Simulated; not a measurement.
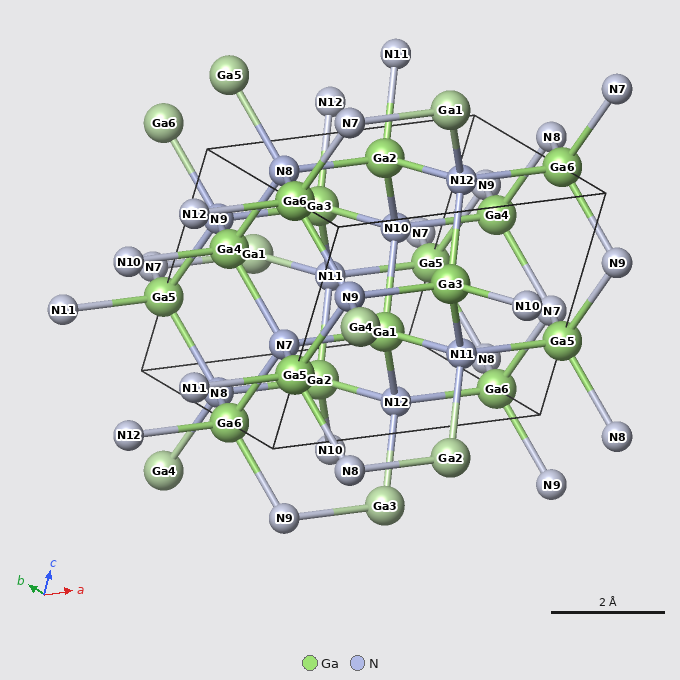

**Figure 1.** The input geometry (ball-and-stick view of the cell of the calculation, seen slightly off an axis; neighbours outside the cell are drawn fainter; atoms are numbered from 1 in the order of the input). An atom can appear more than once, as a periodic image.

**GaN: geometry relaxation**

GaN (P6₃mc, 12 atoms in the cell), computed with DFT PBE, scalar-relativistic, plane waves, PAW, no spin polarisation.

The structure derives from a Materials Project entry. It belongs to a series of runs on one base structure; here: 0 of 6 Ga sites taken by Fe, cell and atoms relaxed. Figures and captions count atoms from 1; the log counts them from 0 in places.

The program's output:
```
Engine: dft, x86_64-unknown-linux-gnu
Pseudopotentials: kind: paw
Pseudopotential: Ga, paw, valence charge 13, recommended cutoff 420 eV (normal), Ga.paw
Pseudopotential: N, paw, valence charge 5, recommended cutoff 420 eV (normal), N.paw
Functional definition: PBE
  parameter kappa = 0.804
  parameter beta = 0.06672455060314922
  exchange = pbe_x(kappa = kappa, mu = beta*pi^2/3)
  correlation = pbe_c(beta = beta)
Crystal: 12 atoms, lattice volume = 141.097 Å³
Basis set: ecut = 420 eV, 2777 PW (Γ), exchange–correlation on 72×80×80 points (8 copies of the dense FFT grid, shifted against one another)
Bands: 66, of which v1, the nominal top of the filled ones, is band 54 counted from 1 (53 counted from 0)
Symmetry: 36 space group operations
Space group: P63mc (ITA 186), of the structure as read, at distance tolerance 5.2e-5 Å
k-points: 95 of 1152 (time reversal used)
Non-local potential: Ga, projectors of the file, l = 0: 2, l = 1: 2, l = 2: 3, l = 3: 1
Non-local potential: N, projectors of the file, l = 0: 2, l = 1: 2, l = 2: 1
PAW form: soft (Blöchl's): semilocal exchange-correlation on the pseudo side does not see the compensation charge
PAW one-centre angular grid: Ga, 590 points (default); XC on 64 Gauss nodes
PAW one-centre angular grid: N, 110 points (default); XC on 64 Gauss nodes
Initial density: superposition of atomic densities (neutral atoms: chi_scale 0, normalization atom), corrected by the library's trained network
Initial wavefunctions: pseudopotential atomic-orbital guess
Functional: x = pbe(κ = 0.804, μ = 0.2195149727645171), c = pbe(β = 0.06672455060314922)
SCF iter   1: F=—  HF=-25007.511085 eV  |F-HF|=—  |Δ(HF+E_count)|=         —  Δρ=8.73e-4  dr2=7.32e-4  ethr=1.77e-3  ⟨swp⟩=5.9  Hψ=22186  notcnv=0  defer=32
preconditioner: auto → Resta (q_TF=auto, 2.609 Å⁻¹)  ε∞=4.9  [insulator: Δε(μ)=1.703 eV  Ē_g=16.378 eV  σ=0.100 eV  W_gap=1.00  n_scr=46 (ndim 8)  ℏωp=32.5 eV  f_vac=0.011  D(μ)=0.00/eV (n_scr^D=0)  ε∞_Penn≈4.9]
SCF iter   2: F=—  HF=-25007.511982 eV  |F-HF|=—  |Δ(HF+E_count)|=   8.96e-4  Δρ=4.02e-4  dr2=9.59e-5  ethr=6.78e-7  ⟨swp⟩=2.3  Hψ=12386  notcnv=0  defer=41
SCF iter   3: F=—  HF=-25007.512328 eV  |F-HF|=—  |Δ(HF+E_count)|=   3.46e-4  Δρ=2.09e-4  dr2=2.90e-5  ethr=8.88e-8  ⟨swp⟩=2.0  Hψ=10283  notcnv=0  defer=41
SCF iter   4: F=—  HF=-25007.512439 eV  |F-HF|=—  |Δ(HF+E_count)|=   1.11e-4  Δρ=6.58e-5  dr2=4.48e-6  ethr=2.69e-8  ⟨swp⟩=2.0  Hψ=10755  notcnv=0  defer=41
SCF iter   5: F=—  HF=-25007.512451 eV  |F-HF|=—  |Δ(HF+E_count)|=   1.16e-5  Δρ=1.94e-5  dr2=2.83e-7  ethr=4.15e-9  ⟨swp⟩=2.0  Hψ=10832  notcnv=0  defer=41
SCF iter   6: F=-25007.512451 eV  HF=-25007.512451 eV  |F-HF|=7.55e-9  |Δ(HF+E_count)|=   7.79e-7  Δρ=2.78e-6  dr2=9.21e-9  ethr=9.26e-11  ⟨swp⟩=8.5  Hψ=26864  notcnv=0
SCF 1 converged in 6 iterations: F = -25007.512451 eV  dr2 = 9.21e-9
  greatest PAW one-centre occupation: 0.995 electrons in one spin orbital (limit 2), on the Ga atom at site 2 (counted from 0), in its partial waves of l = 2
relax step   1: F+E_penalty+E_count = -25007.51245143 eV  Δ(F+E_penalty+E_count) = +0.000e0 eV  max|allowed force component| = 9.333e-5 eV/Å  Δτ_max = 0.0000 Å  P = +0.006 GPa  Ω = 141.097 Å³  (6 SCF iters, dr2 threshold 1.00e-7 eV, accepted)
Initial density: handed on by an earlier stage of this run
Initial wavefunctions: pseudopotential atomic-orbital guess (no wavefunctions were taken with the density)
iter 1 solved again at ethr=2.81e-8 eV; its pass at ethr=3.10e-3 eV (dr2=3.03e-5 eV) is discarded
SCF iter   1: F=—  HF=-25007.512408 eV  |F-HF|=—  |Δ(HF+E_count)|=         —  Δρ=2.87e-6  dr2=9.25e-9  ethr=2.81e-8  ⟨swp⟩=3.0  Hψ=39667  notcnv=0
preconditioner: auto → Resta (q_TF=auto, 2.609 Å⁻¹)  ε∞=4.9  [insulator: Δε(μ)=1.710 eV  Ē_g=16.382 eV  σ=0.100 eV  W_gap=1.00  n_scr=46 (ndim 8)  ℏωp=32.5 eV  f_vac=0.011  D(μ)=0.00/eV (n_scr^D=0)  ε∞_Penn≈4.9]
SCF iter   2: F=—  HF=-25007.512451 eV  |F-HF|=—  |Δ(HF+E_count)|=   4.30e-5  Δρ=2.26e-6  dr2=5.47e-9  ethr=8.57e-12  ⟨swp⟩=2.8  Hψ=11839  notcnv=0
SCF iter   3: F=—  HF=-25007.512451 eV  |F-HF|=—  |Δ(HF+E_count)|=   4.26e-9  Δρ=8.50e-7  dr2=1.15e-9  ethr=5.07e-12  ⟨swp⟩=2.0  Hψ=10372  notcnv=0
SCF iter   4: F=-25007.512451 eV  HF=-25007.512451 eV  |F-HF|=1.16e-10  |Δ(HF+E_count)|=  8.00e-10  Δρ=3.22e-7  dr2=9.18e-11  ethr=1.00e-12  ⟨swp⟩=5.4  Hψ=23838  notcnv=0
SCF 2 converged in 4 iterations: F = -25007.512451 eV  dr2 = 9.18e-11
  greatest PAW one-centre occupation: 0.995 electrons in one spin orbital (limit 2), on the Ga atom at site 5 (counted from 0), in its partial waves of l = 2
relax step   2: F+E_penalty+E_count = -25007.51245143 eV  Δ(F+E_penalty+E_count) = -2.852e-9 eV  max|allowed force component| = 1.005e-4 eV/Å  Δτ_max = 0.0000 Å  P = +0.006 GPa  Ω = 141.097 Å³  stress off target by 5.89e-3 GPa  SCF on the basis re-selected at this cell (its energy is not comparable with the rows above)  (4 SCF iters)
```

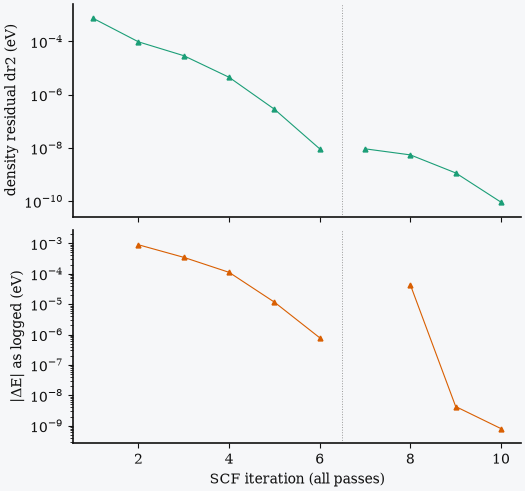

**Figure 2.** Convergence of the self-consistent field: density residual dr2 and size of the energy change against the SCF iteration. The dotted lines part the SCF passes of the relaxation: geometry steps, rejected trials and re-solves on a re-selected basis. The passes take 6 and 4 iterations.

```
basis re-selected at this cell: Δ(F+E_penalty+E_count) = -2.852e-9 eV, ΔP = +0.000 GPa vs the last step (what re-selecting the basis moved, of the pressure what is left beyond the Pulay correction that the steps carried, after the strain that the cell walked since its last selection, with what the two solves' SCF thresholds leave and, on support functions, any second-order correction that the steps lacked; it is no measure of the basis error at this ecutwfc). This SCF's stress stands 5.89e-3 GPa from its target on what of the cell is left free (relax.cell.stress_tol is 1.50e-1 GPa) and its largest allowed force component is 1.00e-4 eV/Å (relax.f_tol is 1.50e-2 eV/Å): within both
SCF converged after 4 iterations
Free energy (F): -25007.512451 eV
Harris-Foulkes:  -25007.512451 eV  (|F-HF|=1.16e-10)
Internal energy: -25007.512451 eV  (E = F + TS)
E sigma→0 (E₀):  -25007.512451 eV
Fermi energy:    10.118333 eV
--- Per-component energies (eV) ---
  E_band       = -72.292649
  E_kinetic    = 1476.551515
  E_local      = -11848.994753  (includes V_loc(G=0)·N_el)
  E_nonlocal   = 2846.012672
  E_hartree    = 5440.960203
  E_xc         = -770.413142
  E_vxc        = -801.681312  (∫ρ·V_xc dr)
  E_paw        = -12722.858211  (= ΣΔE_a)
  E_vpaw       = -2626.101109  (= ΣTr[D̂ρ^β])
  E_aug_tail   = 0.000471  (compensation charges beyond the density's cutoff)
  E_ewald      = -9428.771207
  E_smearing   = -0.000000  (= −TS)
  E_closure    = -0.000000  (closes the sum)
  Σ components = -25007.512451   (vs F -25007.512451, Δ=0.00e0)
--- Forces (eV/Å), atoms counted from 1 ---
  atom   1  Ga     0.00000000     0.00000000     0.00010110
  atom   2  Ga     0.00000000     0.00000000     0.00010110
  atom   3  Ga     0.00000000     0.00000000     0.00010110
  atom   4  Ga    -0.00000000    -0.00000000     0.00010110
  atom   5  Ga    -0.00000000    -0.00000000     0.00010110
  atom   6  Ga    -0.00000000    -0.00000000     0.00010110
  atom   7  N     -0.00000000     0.00000000    -0.00009981
  atom   8  N     -0.00000000     0.00000000    -0.00009981
  atom   9  N      0.00000000     0.00000000    -0.00009981
  atom  10  N     -0.00000000    -0.00000000    -0.00009981
  atom  11  N     -0.00000000    -0.00000000    -0.00009981
  atom  12  N      0.00000000    -0.00000000    -0.00009981
  max |Σ_I F_I| component: 7.77e-6 eV/Å
--- Stress (GPa, compression-positive) ---
        0.005671       0.000000       0.000000
        0.000000       0.005671       0.000000
        0.000000       0.000000       0.005895
  P = ⅓ Tr σ = 0.0057 GPa (0.057 kbar)
--- Band table (eV; the first three rows and the last of 95) ---
  k-point 0: bands = ["-6.4724", "-5.6707", "-5.5630", "-5.5630", "-5.5630", "-5.5630", "-4.2031", "-4.1893", "-4.1893", "-4.1891", "-4.1891", "-4.1339", "-4.1339", "-4.0012", "-4.0012", "-4.0012", "-4.0012", "-3.9881", "-3.9881", "-3.9737", "-3.9737", "-3.9737", "-3.9737", "-3.9608", "-3.9608", "-3.9311", "-3.9311", "-3.8891", "-3.8891", "-3.8714", "-3.8714", "-2.6169", "-2.1929", "-2.1929", "-2.1929", "-2.1929", "2.4006", "4.0086", "4.0086", "4.0086", "4.0086", "4.1774", "4.1774", "6.3924", "6.3924", "6.3924", "6.3924", "6.6377", "6.6377", "8.2653", "8.2653", "9.2247", "9.2609", "9.2609", "10.9713", "13.3283", "14.4430", "14.4430", "16.7963", "16.7963", "16.7963", "16.7963", "17.5588", "17.5588", "18.2815", "18.9262"]
  k-point 1: bands = ["-6.4507", "-5.6654", "-5.5848", "-5.5835", "-5.5484", "-5.5481", "-4.2018", "-4.1870", "-4.1868", "-4.1860", "-4.1805", "-4.1316", "-4.1296", "-4.0260", "-4.0200", "-3.9928", "-3.9903", "-3.9895", "-3.9843", "-3.9804", "-3.9780", "-3.9688", "-3.9682", "-3.9625", "-3.9611", "-3.9256", "-3.9248", "-3.8877", "-3.8870", "-3.8750", "-3.8709", "-2.6010", "-2.3649", "-2.3268", "-2.1013", "-2.0709", "2.4327", "3.7207", "3.8444", "3.9754", "4.1325", "4.4174", "4.4811", "6.0573", "6.1105", "6.6466", "6.7169", "6.7251", "6.7544", "8.0884", "8.2142", "9.0026", "9.2049", "9.2399", "11.2141", "13.4857", "14.5040", "14.5087", "16.5130", "16.5236", "16.9151", "16.9514", "17.4270", "17.4291", "18.2367", "18.7922"]
  k-point 2: bands = ["-6.3881", "-5.6507", "-5.6162", "-5.6080", "-5.5394", "-5.5393", "-4.1946", "-4.1808", "-4.1791", "-4.1771", "-4.1575", "-4.1250", "-4.1161", "-4.0573", "-4.0402", "-3.9993", "-3.9958", "-3.9916", "-3.9899", "-3.9814", "-3.9712", "-3.9674", "-3.9641", "-3.9633", "-3.9618", "-3.9140", "-3.9132", "-3.8849", "-3.8848", "-3.8800", "-3.8694", "-2.6090", "-2.5543", "-2.4547", "-2.0776", "-1.9824", "2.5279", "3.4455", "3.7077", "4.0340", "4.1779", "4.8140", "4.9222", "5.6927", "5.9017", "6.8421", "6.9440", "7.0451", "7.0661", "7.6328", "8.0219", "8.5007", "9.1378", "9.1655", "11.7162", "13.8908", "14.6633", "14.7036", "16.1102", "16.1487", "16.5264", "16.9826", "17.1681", "17.3750", "18.0818", "18.3271"]
  k-point 94: bands = ["-5.6209", "-5.6209", "-5.6209", "-5.6209", "-5.6209", "-5.6209", "-4.1303", "-4.1303", "-4.1303", "-4.1303", "-4.1303", "-4.1303", "-4.0571", "-4.0571", "-4.0571", "-4.0571", "-4.0571", "-4.0571", "-3.9625", "-3.9625", "-3.9625", "-3.9625", "-3.9625", "-3.9625", "-3.8931", "-3.8931", "-3.8931", "-3.8931", "-3.8931", "-3.8931", "-3.0031", "-3.0031", "-3.0031", "-3.0031", "-3.0031", "-3.0031", "3.8928", "3.8928", "3.8928", "3.8928", "3.8928", "3.8928", "7.2480", "7.2480", "7.2480", "7.2480", "7.2480", "7.2480", "7.6962", "7.6962", "7.6962", "7.6962", "7.6962", "7.6962", "14.0288", "14.0288", "14.0288", "14.0288", "14.0288", "14.0288", "16.8516", "16.8516", "16.8516", "16.8516", "16.8516", "16.8516"]
--- Relaxed structure (1 steps of the walk, 1 accepted, 1 SCFs on fresh bases) ---
  F+E_penalty+E_count = -25007.51245143 eV   max|allowed force component| = 1.005e-4 eV/Å   (the final SCF, on the basis selected at the relaxed cell)
  cell:  # Å, volume = 141.0970 Å³
    - [0.0, 0.0, -5.2431684113]
    - [-4.8275562239028424, -2.787190885456094, 0.0]
    - [-5.000004694111171e-11, 5.574381770825585, 0.0]
  atoms:
    - { symbol: Ga, position: [0.5008651367, 0.33333333333333326, 0.33333333333333326] }
    - { symbol: Ga, position: [0.5008651367, 0.6666666666666666, 0.0] }
    - { symbol: Ga, position: [0.5008651367, 8.077935669463161e-28, 0.6666666666666666] }
    - { symbol: Ga, position: [0.0008651366999999999, 0.6666666666666665, 0.6666666666666665] }
    - { symbol: Ga, position: [0.0008651366999999999, 4.0389678347315804e-28, 0.3333333333333333] }
    - { symbol: Ga, position: [0.0008651366999999999, 0.3333333333333333, 0.0] }
    - { symbol: N, position: [0.1241348633, 0.33333333333333326, 0.33333333333333326] }
    - { symbol: N, position: [0.1241348633, 0.6666666666666666, 0.0] }
    - { symbol: N, position: [0.1241348633, 8.077935669463161e-28, 0.6666666666666666] }
    - { symbol: N, position: [0.6241348633, 0.6666666666666665, 0.6666666666666665] }
    - { symbol: N, position: [0.6241348633, 4.0389678347315804e-28, 0.3333333333333333] }
    - { symbol: N, position: [0.6241348633, 0.3333333333333333, 0.0] }
```

Trajectory as extended XYZ (Å, eV, eV/Å), 2 frames, from step=1 to step=2:
```
12
Lattice="0.0000 0.0000 -5.2432 -4.8276 -2.7872 0.0000 0.0000 5.5744 0.0000" Properties=species:S:1:pos:R:3:forces:R:3 step=1 energy=-25007.51245 pressure_GPa=0.01
Ga   -1.6092    0.9291   -2.6261    0.0000   0.0000   0.0001
Ga   -3.2184   -1.8581   -2.6261    0.0000   0.0000   0.0001
Ga    0.0000    3.7163   -2.6261    0.0000   0.0000   0.0001
Ga   -3.2184    1.8581   -0.0045    0.0000   0.0000   0.0001
Ga    0.0000    1.8581   -0.0045    0.0000   0.0000   0.0001
Ga   -1.6092   -0.9291   -0.0045    0.0000   0.0000   0.0001
N    -1.6092    0.9291   -0.6509    0.0000   0.0000  -0.0001
N    -3.2184   -1.8581   -0.6509    0.0000   0.0000  -0.0001
N     0.0000    3.7163   -0.6509    0.0000   0.0000  -0.0001
N    -3.2184    1.8581   -3.2724    0.0000   0.0000  -0.0001
N     0.0000    1.8581   -3.2724    0.0000   0.0000  -0.0001
N    -1.6092   -0.9291   -3.2724    0.0000   0.0000  -0.0001
12
Lattice="0.0000 0.0000 -5.2432 -4.8276 -2.7872 0.0000 0.0000 5.5744 0.0000" Properties=species:S:1:pos:R:3:forces:R:3 step=2 energy=-25007.51245 pressure_GPa=0.01
Ga   -1.6092    0.9291   -2.6261    0.0000   0.0000   0.0001
Ga   -3.2184   -1.8581   -2.6261    0.0000   0.0000   0.0001
Ga    0.0000    3.7163   -2.6261    0.0000   0.0000   0.0001
Ga   -3.2184    1.8581   -0.0045    0.0000   0.0000   0.0001
Ga    0.0000    1.8581   -0.0045    0.0000   0.0000   0.0001
Ga   -1.6092   -0.9291   -0.0045    0.0000   0.0000   0.0001
N    -1.6092    0.9291   -0.6509    0.0000   0.0000  -0.0001
N    -3.2184   -1.8581   -0.6509    0.0000   0.0000  -0.0001
N     0.0000    3.7163   -0.6509    0.0000   0.0000  -0.0001
N    -3.2184    1.8581   -3.2724    0.0000   0.0000  -0.0001
N     0.0000    1.8581   -3.2724    0.0000   0.0000  -0.0001
N    -1.6092   -0.9291   -3.2724    0.0000   0.0000  -0.0001
```

This output came from the following input.

The input:
```yaml
crystal:
  lattice:
    - [0.0, 0.0, -5.2431684113]
    - [-4.8275562239, -2.7871908854, 0.0]
    - [-1.0e-10, 5.5743817708, 0.0]
  atoms:
    - { symbol: Ga, position: [0.5008651367, 0.3333333333, 0.3333333333] }
    - { symbol: Ga, position: [0.5008651367, 0.6666666667, 0.0] }
    - { symbol: Ga, position: [0.5008651367, 0.0, 0.6666666667] }
    - { symbol: Ga, position: [0.0008651367, 0.6666666667, 0.6666666667] }
    - { symbol: Ga, position: [0.0008651367, 0.0, 0.3333333333] }
    - { symbol: Ga, position: [0.0008651367, 0.3333333333, 0.0] }
    - { symbol: "N", position: [0.1241348633, 0.3333333333, 0.3333333333] }
    - { symbol: "N", position: [0.1241348633, 0.6666666667, 0.0] }
    - { symbol: "N", position: [0.1241348633, 0.0, 0.6666666667] }
    - { symbol: "N", position: [0.6241348633, 0.6666666667, 0.6666666667] }
    - { symbol: "N", position: [0.6241348633, 0.0, 0.3333333333] }
    - { symbol: "N", position: [0.6241348633, 0.3333333333, 0.0] }
basis:
  ecutwfc: 420
kpoints:
  mp_grid: { grid: [8, 12, 12] }
hamiltonian:
  xc: pbe
scf:
  occupations: { method: gaussian, width: 0.1 }
output:
  forces: true
  stress: true
  eigenvalues: true
relax:
  adjacent_minimum: "off"
  f_tol: 0.015
  max_steps: 60
  cell: { stress_tol: 0.15 }
```

Launched with:
```bash
dft run input.yaml --threads 2 --pin off --max-ram 5120MiB --backend cpu --events-out ev --progress --plain --runs-dir out
```

Summary:

| quantity | value |
| --- | --- |
| outcome | converged |
| space group (tolerance 0.01 Å) | P6₃mc (186) |
| electrons treated | 108 |
| free energy | −25007.5125 eV |
| Fermi energy | 10.118 eV |
| gap on the k-point mesh | 1.71 eV |
| pressure | 0.01 GPa |
| final volume | 141.10 Å³ |
| largest force (length of the vector) at the end | under 0.001 eV/Å |
| final cell | a = 5.243 Å, b = 5.574 Å, c = 5.574 Å, α = 120.00°, β = 90.00°, γ = 90.00° |
| hardware | 2 threads of Intel Xeon (Granite Rapids), 192 GiB of memory available, shared host |
| wall time | 50 s (CPU time 98 s) |
| peak memory | 0.9 GiB |
